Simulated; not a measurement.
# Tc of CePRuO (P4/nmm) from its phonons, part 2 of 2

What Tc do the phonons of CePRuO (P4/nmm) give, and how does it depend on μ*? The cell shown first is a relaxed one, from steps not shown here.

DFT PBEsol, scalar-relativistic, plane waves, PAW, the trivalent lanthanide norm-conserving with 4f in the core; PAW set nc+soft_1.

So far, log mean phonon energy ħω_log (meV): step 2 (resistivity: q 2×2×1, k 6×6×3, scattering 8×8×8) 22.1.

In doubt: the program doubts the meshes or the phonons of the coupling sums, which bears on λ, Tc and transport values.

## Step 3: Coupling and resistivity: scattering mesh 12×12×8

The next rung changes the scattering mesh, which samples the Fermi surface.

The input, input.yaml:

```yaml
crystal:
  lattice:
    - [4.0357064113, 0.0, 0.0]
    - [0.0, 4.0357064113, 0.0]
    - [0.0, 0.0, 8.3383663311]
  atoms:
    - { symbol: Ce, position: [0.0, 0.5, 0.8520805324] }
    - { symbol: Ce, position: [0.5, 0.0, 0.1479194676] }
    - { symbol: P, position: [0.5, 0.0, 0.6365370833] }
    - { symbol: P, position: [0.0, 0.5, 0.3634629167] }
    - { symbol: Ru, position: [0.0, 0.0, 0.5] }
    - { symbol: Ru, position: [0.5, 0.5, 0.5] }
    - { symbol: O, position: [0.5, 0.5, 0.0] }
    - { symbol: O, position: [0.0, 0.0, 0.0] }
kpoints:
  mp_grid: { grid: [6, 6, 3] }
hamiltonian:
  xc: pbesol
  pseudopotentials:
    kind: paw
    paw:
      Ce: "pseudopotentials/pbe/nc/lanthanide_3plus/Ce.nc.paw"
      folder: soft_1
    xc_functional: pbe
scf:
  occupations: { method: methfessel_paxton, width: 0.2 }
output:
  eigenvalues: true
phonons:
  method: dfpt
  qmesh: [2, 2, 1]
  temperatures: { t_max: 1000, t_step: 50 }
  qpath:
    path:
      - [[0.0, 0.0, 0.0], [0.0, 0.5, 0.0], [0.5, 0.5, 0.0], [0.0, 0.0, 0.0], [0.0, 0.0, 0.5], [0.0, 0.5, 0.5], [0.5, 0.5, 0.5], [0.0, 0.0, 0.5]]
      - [[0.0, 0.5, 0.0], [0.0, 0.5, 0.5]]
      - [[0.5, 0.5, 0.0], [0.5, 0.5, 0.5]]
    npoints: 10
  electrical_resistivity:
    mesh: [12, 12, 8]
    temperatures: [20.0, 50.0, 80.0, 100.0, 150.0, 200.0, 273.0, 300.0, 400.0, 500.0, 600.0, 800.0]
  superconductivity: { mesh: [12, 12, 8] }
```

Run with:

```console
$ dft run input.yaml --threads 8 --pin off --max-ram 20480MiB --backend cpu --events-out ev --progress --plain --runs-dir out
```

Numbers of over 12 decimals in the logs are rounded to 6 here.

Output:

```text
[...]
Crystal: 8 atoms, lattice volume = 135.806 Å³
Basis set: ecut = 653.07327 eV, 5135 PW (Γ), exchange–correlation on 72×72×144 points (8 copies of the dense FFT grid, shifted against one another)
Bands: 46, of which v1, the nominal top of the filled ones, is band 38 counted from 1 (37 counted from 0)
Symmetry: 16 space group operations
k-points: 20 of 108
[...]
SCF iter   1: F=—  HF=-16189.290350 eV  |F-HF|=—  |Δ(HF+E_count)|=         —  Δρ=8.94e-2  dr2=1.25e1  ethr=3.10e-3  ⟨swp⟩=6.8  Hψ=3960  notcnv=0
[...]
SCF iter  14: F=-16186.585087 eV  HF=-16186.585087 eV  |F-HF|=7.28e-12  |Δ(HF+E_count)|=  7.28e-12  S|Δr|=    0.00e0  Δρ=2.62e-8  dr2=1.12e-12  ethr=1.00e-12  ⟨swp⟩=15.9  Hψ=5372  notcnv=0
SCF 1 converged in 14 iterations: F = -16186.585087 eV  dr2 = 1.12e-12
[...]
NSCF: frozen V_eff on 20 k-points
[...]
SCF iter   1: F=—  HF=-16189.290350 eV  |F-HF|=—  |Δ(HF+E_count)|=         —  Δρ=8.94e-2  dr2=1.25e1  ethr=3.10e-3  ⟨swp⟩=6.8  Hψ=3960  notcnv=0
[...]
SCF iter  14: F=-16186.585087 eV  HF=-16186.585087 eV  |F-HF|=7.28e-12  |Δ(HF+E_count)|=  7.28e-12  S|Δr|=    0.00e0  Δρ=2.59e-8  dr2=1.11e-12  ethr=1.00e-12  ⟨swp⟩=3.0  Hψ=2199  notcnv=0
SCF 2 converged in 14 iterations: F = -16186.585087 eV  dr2 = 1.11e-12
[...]
SCF converged after 14 iterations
[...]
Free energy (F): -16186.585087 eV
[...]
Internal energy: -16186.573327 eV  (E = F + TS)
E sigma→0 (E₀):  -16186.582147 eV
Entropy (-TS):   -0.011759 eV (-1.470 meV/atom)
Fermi energy:    13.302108 eV
[...]
--- Band table (eV; the first three rows and the last of 20) ---
  k-point 0: bands = [... 34 lower, 13.0083, 13.2047, 13.5718, 13.5718, 14.7423, 14.8958, 16.3305, 16.6311, ... 4 higher]
  k-point 1: bands = [... 34 lower, 13.0039, 13.3332, 13.5758, 13.5758, 14.6119, 14.7423, 15.8192, 16.5702, ... 4 higher]
  k-point 2: bands = [... 34 lower, 12.5999, 12.8591, 13.0812, 13.2467, 14.9080, 15.2388, 15.8576, 16.1746, ... 4 higher]
  k-point 19: bands = [... 34 lower, 11.4698, 11.4698, 12.3943, 12.3943, 12.5563, 12.5563, 14.9635, 14.9635, ... 4 higher]
[...]
ASR residual: 2.571e-5 → 0.000e0 eV/Å²; symmetrization residual: 1.383e-6 eV/Å²
[...]
--- Phonons (arbitrary-q DFPT): 3 irreducible q on the 2×2×1 mesh ---
[...]
interpolated dispersion: 93 rows × 24 modes
[...]
--- Electrical resistivity: potentials and phonons of a 2×2×1 supercell ---
[...]
at the Fermi level of each mesh (of a tensor a third of its trace):
[...]
12×12×8                     1.7912              2.8037    0.3347    0.3650          21.959
          6×6×4                     1.5589              2.5563    0.3060    0.3526          22.620
  resistivity on the deck's mesh, µΩ·cm:
[...]
20.00     4.5482e-1              no     4.1106e-2     4.1107e-2      1.2823e0       8.3424e-1         4.9685e-1
     50.00      1.1211e1              no      1.2815e0      1.2815e0      3.1071e1        1.4734e1          1.1321e1
     80.00      3.0985e1              no      3.7307e0      3.7307e0      8.5493e1        3.8508e1          3.0832e1
    100.00      4.7663e1              no      5.7248e0      5.7249e0      1.3154e2        5.7781e1          4.7181e1
    150.00      9.8340e1              no      1.1268e1      1.1268e1      2.7248e2        1.1313e2          9.6646e1
    200.00      1.5481e2              no      1.6877e1      1.6877e1      4.3066e2        1.7321e2          1.5174e2
    273.00      2.3894e2              no      2.4499e1      2.4499e1      6.6783e2        2.6413e2          2.3422e2
    300.00      2.6995e2              no      2.7115e1      2.7115e1      7.5561e2        2.9830e2          2.6476e2
    400.00      3.8343e2              no      3.5920e1      3.5920e1      1.0785e3        4.2628e2          3.7710e2
    500.00      4.9369e2              no      4.3583e1      4.3583e1      1.3939e3        5.5499e2          4.8683e2
    600.00      5.9971e2              no      5.0455e1      5.0455e1      1.6982e3        6.8238e2          5.9255e2
    800.00      7.9232e2              no      6.2667e1      6.2667e1      2.2516e3        9.2685e2          7.8536e2
[...]
vibrations of 4 cells: unjudged by the run; compare a larger repeat
[...]
--- Superconductivity: potentials and phonons of a 2×2×1 supercell ---
           mesh         λ    ħω_log (meV)  μ* declared at (meV)
        12×12×8    0.3347          21.959               30.558
          6×6×4    0.3060          22.620               30.769
[...]
0.08      0.624         0.633         0.521         0.517         0.715         0.756          0.746
      0.10      0.323         0.327         0.259         0.248         0.401         0.414          0.415
      0.12      0.142         0.143         0.111    none_found         0.205         0.203          0.208
      0.13      0.086         0.087    none_found    none_found         0.141         0.135          0.141
      0.14      0.049         0.049    none_found    none_found    none_found    none_found     none_found
      0.16      0.012         0.012    none_found    none_found    none_found    none_found     none_found
      0.20      0.000         0.000    none_found    none_found    none_found    none_found     none_found
  none_found: no transition down to 0.1 K
[...]
vibrations of 4 cells: unjudged by the run; compare a larger repeat
[...]
```

Run time: 9.2 min. Hardware: 8 threads of Arm Neoverse V1, shared host; peak memory 4.8 GiB.

Numbers from this step:

- resistivity at 300 K: 269.9 μΩ cm, mean of the axes
- coupling constant λ: 0.3347
- density of states at the Fermi level: 1.791 states/eV a spin and cell
- log mean phonon energy ħω_log: 21.96 meV
- transport coupling constant λ_tr: 0.3426, 0.3426, 0.4097 (xx, yy, zz)
- Drude plasma energy: 3.39, 3.39, 0.7773 eV (xx, yy, zz)
- resistivity times mean free path: 20.98, 20.98, 99.72 × 10⁻¹⁶ Ω m² (xx, yy, zz)
- second-moment phonon energy ħω₂: 30.56 meV

An empty cell: under 1 mK by a formula, or no transition down to the floor of the Eliashberg search. Transition temperatures:

```tsv
μ*	McMillan Tc (K)	Allen–Dynes Tc (K)	isotropic Fermi-surface Tc (K)	isotropic full bandwidth Tc (K)	anisotropic Fermi-surface Tc (K)	anisotropic full bandwidth Tc (K)	anisotropic narrow window Tc (K)
0.08	0.624	0.633	0.521	0.517	0.715	0.756	0.746
0.1	0.323	0.327	0.259	0.248	0.401	0.414	0.415
0.12	0.142	0.143	0.111	-	0.205	0.203	0.208
0.13	0.0862	0.0872	-	-	0.141	0.135	0.141
0.14	0.0488	0.0493	-	-	-	-	-
0.16	0.0117	0.0118	-	-	-	-	-
0.2	-	-	-	-	-	-	-
```

The Eliashberg function α²F has structure finer than the step of the table below, so its rows give means over 2.5 meV, whole bins alone (the curve runs from 0.262 to 66.7 meV). Peaks (meV: height): α²F 12.82: 0.172, 26.43: 0.165, 39.51: 0.935, 47.36: 0.262; α²F tr 11.78: 0.330, 22.24: 0.112, 25.90: 0.318, 41.60: 0.708, 46.31: 0.186.

Table of Eliashberg function α²F by phonon energy; means over each step:

```tsv
phonon energy (meV)	α²F	α²F tr
2.5	0.00139	5.9e-4
5.0	0.00898	0.00535
7.5	0.0286	0.0229
10.0	0.0537	0.0535
12.5	0.145	0.257
15.0	0.0434	0.0505
17.5	0.0343	0.0351
20.0	0.0324	0.0235
22.5	0.0570	0.0766
25.0	0.0707	0.127
27.5	0.0832	0.118
30.0	0.00123	0.00228
32.5	0	0
35.0	0	0
37.5	0.0328	0.0147
40.0	0.618	0.358
42.5	0.252	0.330
45.0	0.0788	0.0906
47.5	0.166	0.128
50.0	0.0255	0.0161
52.5	0.00935	0.00842
55.0	0.0164	0.0151
57.5	0.00557	0.00379
60.0	0.00761	0.00561
62.5	0.00766	0.0106
65.0	0.00935	0.0201
```

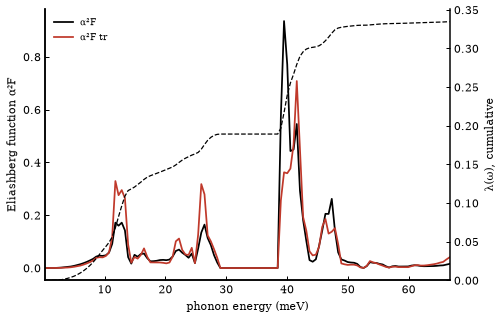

Eliashberg function α²F against phonon energy. The dashed line is the running λ.

The Eliashberg function α²F has structure finer than the step of the table below, so its rows give means over 5 meV, whole bins alone (the curve runs from 0.262 to 66.7 meV). Peaks (meV: height): α²F 12.8: 0.172, 26.4: 0.165, 39.5: 0.935, 47.4: 0.262; Ce 11.8: 0.0739, 16.5: 0.045, 23.3: 0.0329, 39.5: 0.0112; P 39.5: 0.695, 47.4: 0.200; Ru 12.8: 0.110, 26.4: 0.119, 39.5: 0.164, 41.6: 0.112; O 40.0: 0.0773, 42.6: 0.0668, 46.3: 0.0503, 53.6: 0.0154.

Table of Eliashberg function α²F by phonon energy; means over each step:

```tsv
phonon energy (meV)	α²F	Ce	P	Ru	O
5	0.0105	0.00590	9.2e-4	0.00308	5.8e-4
10	0.0737	0.0368	0.00692	0.0272	0.00276
15	0.0668	0.0327	0.00625	0.0268	9.4e-4
20	0.0383	0.0192	0.00184	0.0172	1.5e-4
25	0.0792	0.0102	0.0158	0.0530	1.3e-4
30	0.0115	8.5e-5	0.00210	0.00930	1.5e-5
35	0	0	0	0	0
40	0.422	0.00489	0.293	0.0759	0.0488
45	0.122	0.00183	0.0769	0.0136	0.0301
50	0.0441	0.00105	0.0303	0.00177	0.0110
55	0.0118	5.6e-4	0.00254	0	0.00868
60	0.00749	2.2e-4	1.0e-4	0	0.00721
```

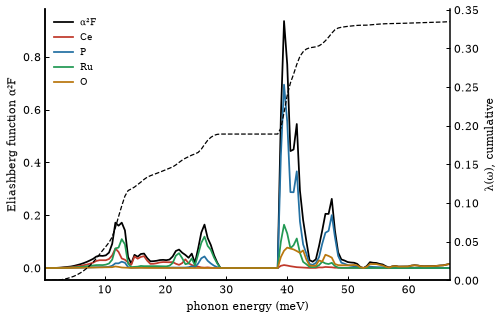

Eliashberg function α²F, plotted against phonon energy. The dashed line is the running λ.

Anisotropic full-bandwidth solution, weighted at the Fermi level. Gaps:

```tsv
mu*	T (K)	mean gap (meV)	5 % (meV)	95 % (meV)	mean Z
0.1	0.104	0.056	0.0215	0.0734	1.31
0.1	0.207	0.053	0.0199	0.0696	1.31
0.1	0.311	0.0423	0.0156	0.0557	1.31
0.1	0.373	0.0284	0.0105	0.0374	1.31
0.13	0.0336	0.0173	0.00338	0.0242	1.31
0.13	0.0673	0.0163	0.00305	0.0229	1.31
0.13	0.101	0.013	0.00237	0.0183	1.31
0.13	0.121	0.00873	0.00158	0.0123	1.31
```

Share of the Fermi-level states against lambda of a state:

```tsv
lambda of a state	share of the Fermi-level states
0.214	0.107
0.240	0.007
0.267	0.0041
0.294	0.135
0.321	0.204
0.348	0.358
0.375	0.102
0.402	0.0306
0.428	1.0e-4
0.455	0.0073
0.482	0.0031
0.509	0.0014
0.536	0.0076
0.563	0.01
0.590	0
0.616	0.0209
0.643	0
0.670	0
0.697	0
0.724	0
0.751	1.0e-4
0.778	0
0.804	0
0.831	9.0e-4
```

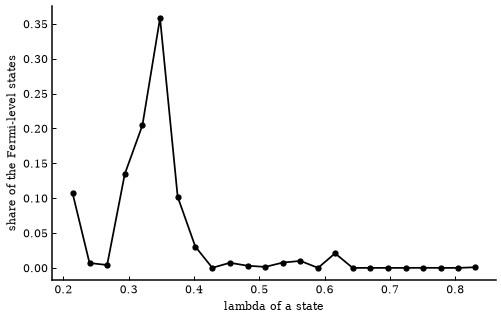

Share of the Fermi-level states against lambda of a state.

## Step 4: Outcome

- meshes: q 2×2×1, k 6×6×3, scattering 12×12×8
- coupling constant λ: 0.335
- log mean phonon energy ħω_log: 22.0 meV
- Allen–Dynes Tc at μ* = 0.1: 0.327 K
- Allen–Dynes Tc at μ* = 0.13: 0.0872 K
- anisotropic Eliashberg Tc at μ* = 0.1: 0.414 K
- anisotropic Eliashberg Tc at μ* = 0.13: 0.135 K

What this shows: In the last run (PBEsol, q 2×2×1, k 6×6×3, scattering 12×12×8), with λ = 0.33 and ħω_log = 22.0 meV, Tc at μ* = 0.13 is 0.086 K by McMillan's formula, 0.087 K by Allen and Dynes's and 0.14 K by the anisotropic Eliashberg equations. Raising μ* from 0.10 to 0.16 lowers the Allen–Dynes value from 0.33 to 0.012 K. The mean gap at a quarter of Tc gives 2Δ/k_B Tc = 2.97, against 3.53 in weak-coupling theory. The gap spreads from 0.0034 to 0.024 meV over nine tenths of the Fermi surface. By the run's own test λ is not converged in the fine mesh: it moves by 9 % between the two finest, and by up to 20 % in the other runs. The run's transport test calls it not converged in the mesh; ρ(300 K) moves by 17 % in the component that moves most. In 2 of the runs shown, the last among them, the interpolated phonons dip below zero somewhere, which the program warns of. These meshes are coarse. Over the runs, λ takes the values 0.323 and 0.335, in the order shown. The q mesh has one point along an axis, so branches along it are rough. In this family the pairing and the mass enhancement may come from spin or valence fluctuations and not from phonons. μ* is a typed number, phonons are harmonic, and spin fluctuations are left out; at μ* = 0.13 McMillan's formula turns 1 % in λ into about 12 % in Tc.

[Logs are printed without paths, hosts, clocks, repeated set-up lines and the standing remarks that a program may print on its own settings, such as how far it seeks lower states.]

[Hosts, paths, dates, database ids (printed as entryN), source tags and the programs' standing remarks are cut or masked in the printed files.]
